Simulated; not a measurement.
# 1T-TaS₂ monolayer: projected density of states

1T-TaS₂ monolayer, a = 3.350 Å in the plane. Computed with PBE (a plane-wave cutoff of 420 eV and 12 × 12 × 1 k-points). The curves are smoothed (Gaussian, σ = 0.18 eV). Zero is the Fermi level.

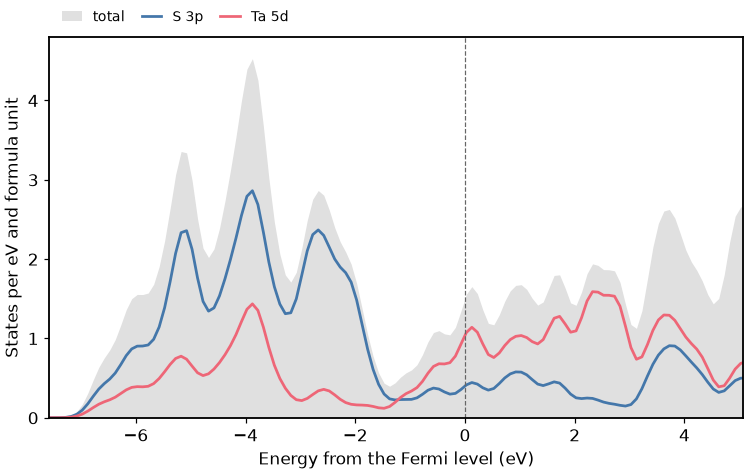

At the Fermi level lie 1.7 states per eV and formula unit, mostly Ta 5d (69 %) with S 3p (26 %). The tallest filled peak in the plot stands near −3.9 eV and is mainly S 3p (63 %) with Ta 5d (32 %).

Spin–orbit coupling is left out; with Ta it would split and shift some states. The real material distorts into a charge-density wave below some temperature, which this small cell can't hold.

Measured cost: 18 s on 2 threads of AMD EPYC 7R43 (Zen 3), shared host (SCF, states at listed k-points, fields at the nuclei and DOS, PBE, spin-polarised, TaS2, 3 atoms, k-mesh 12×12×1, cutoff 420 eV).
